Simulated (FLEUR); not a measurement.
## How the volume moves the moments of EuO

Wanted: the trend of the moments of EuO with the volume.

Program: FLEUR MaX-R8.1. Level of theory: PBE with U = 6 eV on Eu f; all-electron FLAPW, Dirac cores, scalar-relativistic bands. Results are calculated unless marked as measured.

**1. Set-up**

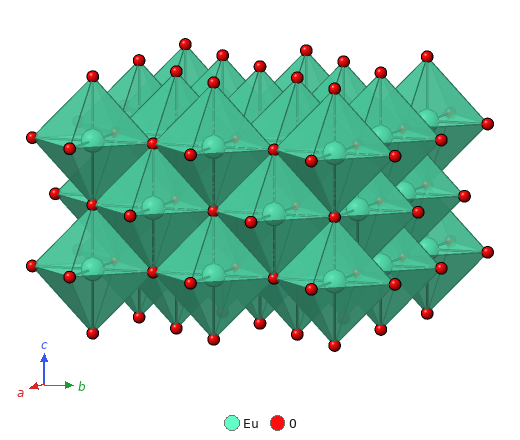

The starting structure, seen slightly off an axis (europium green, oxygen red). 2×2×1 cells are drawn. This picture shows the conventional cell, with its axes. Some periodic images of atoms are drawn too.

As a file:

```xyz
2
Lattice="0.0000 2.5720 2.5720 2.5720 0.0000 2.5720 2.5720 2.5720 0.0000" Properties=species:S:1:pos:R:3 pbc="T T T"
Eu    0.0000    0.0000    0.0000
O     2.5720    2.5720    2.5720
```

**2. Factor 1, start ferro +**

The scan starts at the cell as given. The U counters the self-interaction that shrinks the moments of a localised shell.

All lengths change alike; the factor is that of the volume. Atoms keep their fractional places. Spheres, Kmax and the mesh are the same at all points, the spheres being those of the tightest cell. The file n_mmp_mat seeds the f occupations with whole cubic orbitals by Hund's first rule, so that the U acts from the first pass. inpgen writes inp.xml from crystal.txt; cutoffs, mixing, functional, smearing and local orbitals are then set in the file. The k list default-1 (kpts.xml, not shown) is a Γ-centred 8×8×8 mesh; where the ranks do not divide the number of points, some are split in two of half the weight.

Input file inp.xml:

```
<?xml version="1.0" encoding="UTF-8" standalone="no"?>
<fleurInput fleurInputVersion="0.39">
   <comment>
      EuO
   </comment>
   <calculationSetup>
      <cutoffs Kmax="3.66" Gmax="11.0" GmaxXC="11.0" numbands="0"/>
      <scfLoop itmax="110" minDistance="0.0001" maxIterBroyd="15" imix="Anderson" alpha="0.05" precondParam="0.0" spinf="2.0" sdNocoIR="T"/>
      <coreElectrons ctail="T" frcor="F" kcrel="0" coretail_lmax="0"/>
      <xcFunctional name="pbe" relativisticCorrections="F"/>
      <magnetism jspins="2"/>
      <soc l_soc="F" theta="0.0" phi="0.0" spav="F"/>
      <expertModes spex="0" secvar="F"/>
      <geometryOptimization l_f="F" forcealpha="1.0" forcemix="BFGS" epsdisp="0.00001" epsforce="0.00001"/>
      <ldaU l_linMix="F" mixParam="0.05" spinf="1.0"/>
   </calculationSetup>
   <cell>
      <bzIntegration valenceElectrons="23.0" mode="hist" fermiSmearingEnergy="0.00183747">
         <kPointListSelection listName="default-1"/>
         <xi:include xmlns:xi="http://www.w3.org/2001/XInclude" href="kpts.xml"> </xi:include>
      </bzIntegration>
      <xi:include xmlns:xi="http://www.w3.org/2001/XInclude" href="sym.xml"> </xi:include>
      <bulkLattice scale="1.0">
         <bravaisMatrix>
            <row-1>    0.0000000000000000     4.8602811061649698     4.8602811061649698</row-1>
            <row-2>    4.8602811061649698     0.0000000000000000     4.8602811061649698</row-2>
            <row-3>    4.8602811061649698     4.8602811061649698     0.0000000000000000</row-3>
         </bravaisMatrix>
      </bulkLattice>
   </cell>
   <atomSpecies>
      <species name="Europium (7.000" element="Eu" atomicNumber="63">
         <mtSphere radius="2.8" gridPoints="925" logIncrement="0.014"/>
         <atomicCutoffs lmax="10" lnonsphr="8"/>
         <electronConfig flipSpins="F">
            <coreConfig>(1s1/2) (2s1/2) (2p1/2) (2p3/2) (3s1/2) (3p1/2) (3p3/2) (4s1/2) (3d3/2) (3d5/2) (4p1/2) (4p3/2) (4d3/2) (4d5/2)</coreConfig>
            <valenceConfig>(5s1/2) (5p1/2) (5p3/2) (6s1/2) (4f5/2) (4f7/2)</valenceConfig>
            <stateOccupation state="(4f5/2)" spinUp="3.0" spinDown="0.0"/>
            <stateOccupation state="(4f7/2)" spinUp="4.0" spinDown="0.0"/>
         </electronConfig>
         <energyParameters s="6" p="6" d="5" f="4"/>
         <ldaU l="3" U="6.0" J="0.0" l_amf="F"/>
         <lo type="SCLO" l="0" n="5" eDeriv="0"/>
         <lo type="SCLO" l="1" n="5" eDeriv="0"/>
      </species>
      <species name="Oxygen (O)" element="O" atomicNumber="8">
         <mtSphere radius="1.64" gridPoints="543" logIncrement="0.02"/>
         <atomicCutoffs lmax="6" lnonsphr="4"/>
         <electronConfig flipSpins="F">
            <coreConfig>(1s1/2)</coreConfig>
            <valenceConfig>(2s1/2) (2p1/2) (2p3/2)</valenceConfig>
            <stateOccupation state="(2p1/2)" spinUp="0.666667" spinDown="0.666667"/>
            <stateOccupation state="(2p3/2)" spinUp="1.333333" spinDown="1.333333"/>
         </electronConfig>
         <energyParameters s="2" p="2" d="3" f="4"/>
      </species>
   </atomSpecies>
   <atomGroups>
      <atomGroup species="Europium (7.000">
         <relPos label="                   1">.0000000000 .0000000000 .0000000000</relPos>
         <force calculate="T" relaxXYZ="TTT"/>
      </atomGroup>
      <atomGroup species="Oxygen (O)">
         <relPos label="                   2">1.000/2.000 1.000/2.000 1.000/2.000</relPos>
         <force calculate="T" relaxXYZ="TTT"/>
      </atomGroup>
   </atomGroups>
   <output dos="F" band="F" slice="F">
      <bandDOS minEnergy="-.5*Htr" maxEnergy="0.5*Htr" sigma="0.015" storeEVData="T"/>
      <plotting iplot="0" polar="F">
         <plot TwoD="T" vec1="  1.0  0.0  0.0" vec2="  0.0  1.0  0.0" vec3="  0.0  0.0  1.0" zero="  0.0  0.0  0.0" file="plot"/>
      </plotting>
      <moessbauerParams electricFieldGradient="F" isomerShift="F" coreHyperfine="F" valenceHyperfine="F"/>
   </output>
</fleurInput>
```

Input file crystal.txt:

```
EuO
&input film=F cartesian=F /
0.00000000000  2.57195000000  2.57195000000
2.57195000000  0.00000000000  2.57195000000
2.57195000000  2.57195000000  0.00000000000
1.8897261246
1.0 1.0 1.0

2
63 0.00000000000  0.00000000000  0.00000000000 : 7.000
8 0.50000000000  0.50000000000  0.50000000000

&kpt div1=8 div2=8 div3=8 gamma=T /
```

The run is started by

```
$ OMP_NUM_THREADS=1 inpgen -f crystal.txt > inpgen.log  # inp.xml is then edited as shown
$ OMP_NUM_THREADS=1 mpirun -n 4 fleur_MPI > fleur.log
```

The program printed:

```text
Welcome to FLEUR        (www.flapw.de)
      MaX-Release 8.1          (www.max-centre.eu)

 ========== k-point set info ==========
 Selected k-point list: default-1
 k-point list type: mesh
 0 x 0 x 0
 Number of k points: 32

 ------------Calculation Setup---------------------------
 Number of MPI-tasks      :            4
 Number of PE/node        :            4
 Number of OMP-threads    :            1
 k-points in parallel     :            4
 pe's per k-point         :            1
 No of k-point loops      :            8
 Eigenvalue solver        :       lapack
 Number of basis functions:          212
 Approximate size of matrices (H+S) per k-point:         0.001 GB
 --------------------------------------------------------
 Iteration:     1   Distance:      19.88230956 me/bohr^3
 Iteration:     2   Distance:      16.34775608 me/bohr^3
 Iteration:     3   Distance:       6.32577395 me/bohr^3
 Iteration:     4   Distance:       5.73990876 me/bohr^3
 Iteration:     5   Distance:       3.84034589 me/bohr^3
 Iteration:     6   Distance:       0.66804236 me/bohr^3
 Iteration:     7   Distance:       0.61083357 me/bohr^3
 Iteration:     8   Distance:       0.29355787 me/bohr^3
 Iteration:     9   Distance:       0.20396062 me/bohr^3
 Iteration:    10   Distance:       0.03940378 me/bohr^3
 Iteration:    11   Distance:       0.03535034 me/bohr^3
 Iteration:    12   Distance:       0.00893701 me/bohr^3
 Iteration:    13   Distance:       0.02099802 me/bohr^3
 Iteration:    14   Distance:       0.00126458 me/bohr^3
 Iteration:    15   Distance:       0.00083349 me/bohr^3
 Iteration:    16   Distance:       0.00065994 me/bohr^3
 Iteration:    17   Distance:       0.00022883 me/bohr^3
 Iteration:    18   Distance:       0.00013283 me/bohr^3
 Iteration:    19   Distance:       0.00003969 me/bohr^3

 ********************************************************************
 Run finished successfully
 Stop message:
   all done
 ********************************************************************

--- out.xml (last complete iteration) ---
<iteration numberForCurrentRun="   19" overallNumber="   19">
         [... left out ...]
         <bandgap value="0.3109282224" units="eV"/>
         <sumValenceSingleParticleEnergies value="-1.3677622465" units="Htr"/>
         <FermiEnergy value="0.3243515735" units="Htr"/>
         <valenceDensity>
            <mtCharges spin="1">
               <mtCharge atomType="1" total="11.1213195" s="1.0467115" p="2.9509851" d="0.2297578" f="6.8847696"/>
               <mtCharge atomType="2" total="2.5654749" s="0.8033814" p="1.7585905" d="0.0029809" f="0.0004442"/>
            </mtCharges>
            <mtCharges spin="2">
               <mtCharge atomType="1" total="4.1696951" s="1.0375545" p="2.9186515" d="0.1678294" f="0.0363408"/>
               <mtCharge atomType="2" total="2.6564877" s="0.8089059" p="1.8459382" d="0.0013709" f="0.0002262"/>
            </mtCharges>
            <spinDependentCharge spin="1" total="15.0000000" interstitial="1.3132056" mtSpheres="13.6867944"/>
            <spinDependentCharge spin="2" total="8.0000000" interstitial="1.1738172" mtSpheres="6.8261828"/>
            <totalCharge value="23.0000000000"/>
         </valenceDensity>
         [... left out ...]
         <magneticMomentsInMTSpheres units="muBohr">
            <globalMagMoment atomType="1" vec="0.00000   0.00000   6.95163"/>
            <localMagMoment atomType="1" vec="0.00000   0.00000   6.95163"/>
            <globalMagMoment atomType="2" vec="0.00000   0.00000  -0.09101"/>
            <localMagMoment atomType="2" vec="0.00000   0.00000  -0.09101"/>
         </magneticMomentsInMTSpheres>
         [... left out ...]
         <totalEnergy value="   -10927.8425454360" units="Htr">
            <sumOfEigenvalues value="    -6705.7745494902">
               <coreElectrons value="-6704.4067872437"/>
               <valenceElectrons value="-1.3677622465"/>
            </sumOfEigenvalues>
            <densityCoulombPotentialIntegral value="-18251.8346688177"/>
            <densityEffectivePotentialIntegral value="-18581.4857110867"/>
            <chargeDenXCDenIntegral value="-252.3552338065"/>
            <FockExchangeEnergyValence value="0.0000000000"/>
            <FockExchangeEnergyCore value="0.0000000000"/>
         [... left out ...]
            <dftUCorrection value="-0.7465824151"/>
            <tkbTimesEntropy value="0.0000074934"/>
            <freeEnergy value="-10927.8425529294"/>
            <extrapolationTo0K value="-10927.8425491827"/>
         </totalEnergy>
         [... left out ...]
         <ldaUDensityMatrixConvergence>
            <distance spin="1" distance="0.000001"/>
            <distance spin="2" distance="0.000000"/>
         </ldaUDensityMatrixConvergence>
         <densityConvergence units="me/bohr^3">
            <chargeDensity spin="1" distance="0.0000218198"/>
            <chargeDensity spin="2" distance="0.0000243436"/>
            <overallChargeDensity distance="0.0000237093"/>
            <spinDensity distance="0.0000396900"/>
         </densityConvergence>
      </iteration>
```

The job ended after 11 s (4 MPI ranks of Arm Neoverse V2, shared host; peak memory 0.23 GiB; 43 s of CPU time).

Spin moment in the muffin-tin sphere by atom:

```csv
atom,spin moment in the muffin-tin sphere (μB)
Eu1,6.95
O2,-0.09
```

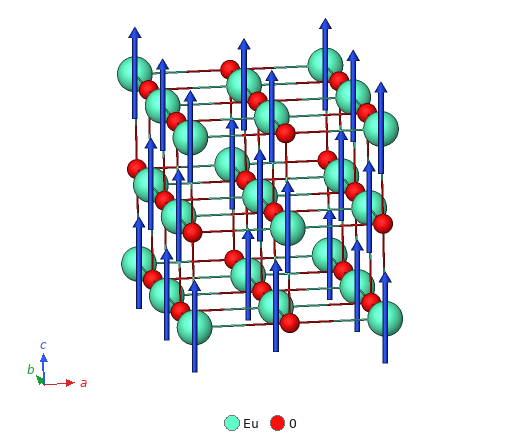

Spin moment in the muffin-tin sphere as arrows, the longest 6.95 μB. Up and down stand for the sign. Arrows give size and sign along the axis of quantisation, drawn up and down the page. 1×2×1 conventional cells are drawn. Some periodic images of atoms are drawn too.

This step gave:

```yaml
free_energy: -297361.7445 eV
program_s_band_gap_on_this_mesh_in_a_metal_only_a_level_spacing: 0.3109 eV
magnetization: 7 μB
final_state: ferromagnetic, with opposed induced moments
```

After 19 cycles the largest moment stands at 6.95 μB.

**3. Factor 1, start antiferro q=(0,1/2,1/2) +-**

The k list default-1 (kpts.xml, not shown) is a Γ-centred 8×4×8 mesh.

inp.xml: that of step 2 with these lines changed.

```diff
@@ -17,3 +17,3 @@
    <cell>
-      <bzIntegration valenceElectrons="23.0" mode="hist" fermiSmearingEnergy="0.00183747">
+      <bzIntegration valenceElectrons="46.0" mode="hist" fermiSmearingEnergy="0.00183747">
          <kPointListSelection listName="default-1"/>
@@ -25,4 +25,4 @@
             <row-1>    0.0000000000000000     4.8602811061649698     4.8602811061649698</row-1>
-            <row-2>    4.8602811061649698     0.0000000000000000     4.8602811061649698</row-2>
-            <row-3>    4.8602811061649698     4.8602811061649698     0.0000000000000000</row-3>
+            <row-2>    9.7205622123299396     0.0000000000000000     9.7205622123299396</row-2>
+            <row-3>    9.7205622123299396     4.8602811061649698     4.8602811061649698</row-3>
          </bravaisMatrix>
@@ -39,2 +39,16 @@
             <stateOccupation state="(4f7/2)" spinUp="4.0" spinDown="0.0"/>
+         </electronConfig>
+         <energyParameters s="6" p="6" d="5" f="4"/>
+         <ldaU l="3" U="6.0" J="0.0" l_amf="F"/>
+         <lo type="SCLO" l="0" n="5" eDeriv="0"/>
+         <lo type="SCLO" l="1" n="5" eDeriv="0"/>
+      </species>
+      <species name="Europium (-7.000" element="Eu" atomicNumber="63">
+         <mtSphere radius="2.8" gridPoints="925" logIncrement="0.014"/>
+         <atomicCutoffs lmax="10" lnonsphr="8"/>
+         <electronConfig flipSpins="F">
+            <coreConfig>(1s1/2) (2s1/2) (2p1/2) (2p3/2) (3s1/2) (3p1/2) (3p3/2) (4s1/2) (3d3/2) (3d5/2) (4p1/2) (4p3/2) (4d3/2) (4d5/2)</coreConfig>
+            <valenceConfig>(5s1/2) (5p1/2) (5p3/2) (6s1/2) (4f5/2) (4f7/2)</valenceConfig>
+            <stateOccupation state="(4f5/2)" spinUp="0.0" spinDown="3.0"/>
+            <stateOccupation state="(4f7/2)" spinUp="0.0" spinDown="4.0"/>
          </electronConfig>
@@ -62,4 +76,12 @@
       </atomGroup>
+      <atomGroup species="Europium (-7.000">
+         <relPos label="                   2">.0000000000 1.000/2.000 .0000000000</relPos>
+         <force calculate="T" relaxXYZ="TTT"/>
+      </atomGroup>
       <atomGroup species="Oxygen (O)">
-         <relPos label="                   2">1.000/2.000 1.000/2.000 1.000/2.000</relPos>
+         <relPos label="                   3">1.000/2.000 .0000000000 1.000/2.000</relPos>
+         <force calculate="T" relaxXYZ="TTT"/>
+      </atomGroup>
+      <atomGroup species="Oxygen (O)">
+         <relPos label="                   4">1.000/2.000 1.000/2.000 1.000/2.000</relPos>
          <force calculate="T" relaxXYZ="TTT"/>
```

Input file crystal.txt:

```
EuO
&input film=F cartesian=F /
0.00000000000  2.57195000000  2.57195000000
5.14390000000  0.00000000000  5.14390000000
5.14390000000  2.57195000000  2.57195000000
1.8897261246
1.0 1.0 1.0

4
63 0.00000000000  0.00000000000  0.00000000000 : 7.000
63 0.00000000000  0.50000000000  0.00000000000 : -7.000
8 0.50000000000  0.00000000000  0.50000000000
8 0.50000000000  0.50000000000  0.50000000000

&kpt div1=8 div2=4 div3=8 gamma=T /
```

The program printed:

```text
[banner, memory and clock lines left out]
Welcome to FLEUR        (www.flapw.de)
      MaX-Release 8.1          (www.max-centre.eu)

 ========== k-point set info ==========
 Selected k-point list: default-1
 k-point list type: mesh
 0 x 0 x 0
 Number of k points: 80

 [... set-up left out ...]
 Iteration:     1   Distance:      19.81605737 me/bohr^3
 Iteration:     2   Distance:      16.32755087 me/bohr^3
 Iteration:     3   Distance:       6.34372310 me/bohr^3
 Iteration:     4   Distance:       5.60410278 me/bohr^3
 Iteration:     5   Distance:       4.22749067 me/bohr^3
 Iteration:     6   Distance:       1.08151703 me/bohr^3
 Iteration:     7   Distance:       0.77576875 me/bohr^3
 Iteration:     8   Distance:       0.33518321 me/bohr^3
[... lines left out ...]
 Iteration:    14   Distance:       0.00200727 me/bohr^3
 Iteration:    15   Distance:       0.00131174 me/bohr^3
 Iteration:    16   Distance:       0.00109849 me/bohr^3
 Iteration:    17   Distance:       0.00048124 me/bohr^3
 Iteration:    18   Distance:       0.00023790 me/bohr^3
 Iteration:    19   Distance:       0.00005966 me/bohr^3

 ********************************************************************
 Run finished successfully
 Stop message:
   all done
 ********************************************************************

--- out.xml (last complete iteration) ---
<iteration numberForCurrentRun="   19" overallNumber="   19">
         [... left out ...]
         <bandgap value="0.7584129093" units="eV"/>
         <sumValenceSingleParticleEnergies value="-2.6842860716" units="Htr"/>
         <FermiEnergy value="0.3300367111" units="Htr"/>
         [... left out ...]
         <magneticMomentsInMTSpheres units="muBohr">
            <globalMagMoment atomType="1" vec="0.00000   0.00000   6.92332"/>
            <globalMagMoment atomType="2" vec="0.00000   0.00000  -6.92332"/>
            <globalMagMoment atomType="3" vec="0.00000   0.00000   0.03088"/>
            <globalMagMoment atomType="4" vec="0.00000   0.00000  -0.03089"/>
         </magneticMomentsInMTSpheres>
         [... left out ...]
         <totalEnergy value="   -21855.6834995488" units="Htr">
            <sumOfEigenvalues value="   -13411.2286875404">
               <coreElectrons value="-13408.5444014688"/>
               <valenceElectrons value="-2.6842860716"/>
            </sumOfEigenvalues>
         [... left out ...]
            <freeEnergy value="-21855.6834998299"/>
            <extrapolationTo0K value="-21855.6834996893"/>
         </totalEnergy>
         [... left out ...]
         <ldaUDensityMatrixConvergence>
            <distance spin="1" distance="0.000001"/>
            <distance spin="2" distance="0.000001"/>
         </ldaUDensityMatrixConvergence>
         <densityConvergence units="me/bohr^3">
            <chargeDensity spin="1" distance="0.0000349918"/>
            <chargeDensity spin="2" distance="0.0000351315"/>
            <overallChargeDensity distance="0.0000596574"/>
            <spinDensity distance="0.0000368551"/>
         </densityConvergence>
      </iteration>
```

The job ended after 72 s (4 MPI ranks; peak memory 0.43 GiB; 4.8 min of CPU time).

Spin moment in the muffin-tin sphere by atom:

```csv
atom,spin moment in the muffin-tin sphere (μB)
Eu1,6.92
Eu2,-6.92
O3,0.03
O4,-0.03
```

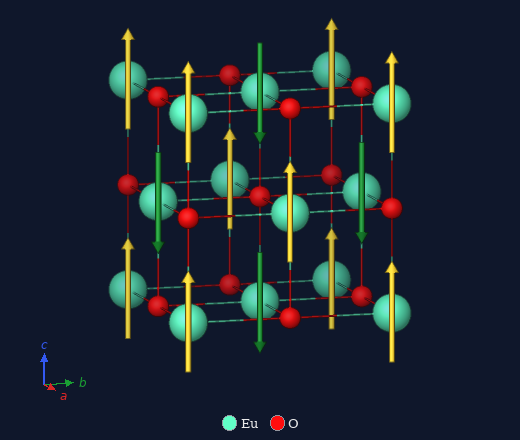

Spin moment in the muffin-tin sphere as arrows, the longest 6.92 μB. Up and down stand for the sign. Arrows give size and sign along the axis of quantisation, drawn up and down the page. The two directions have two colours. Some periodic images of atoms are drawn too.

Numbers from this step:

- free energy: -594723.4454 eV
- program's band gap on this mesh (in a metal only a level spacing): 0.7584 eV
- magnetization: 0 μB
- final state: antiferromagnetic

After 19 cycles the largest moment stands at 6.92 μB.

(Part 1 of 2 ends here.)

[Logs and program files are shortened in this print: banners, set-up blocks, solver, clock and traceback lines can be left out without a mark of their own.]

[Logs are printed without paths, hosts, clocks, repeated set-up lines and the standing remarks that a program may print on its own settings, such as how far it seeks lower states.]

[Hosts, paths, dates, database ids (printed as entryN), source tags and the programs' standing remarks are cut or masked in the printed files.]

[Where a cell is said to come from a database of computed structures, the database is the Materials Project.]
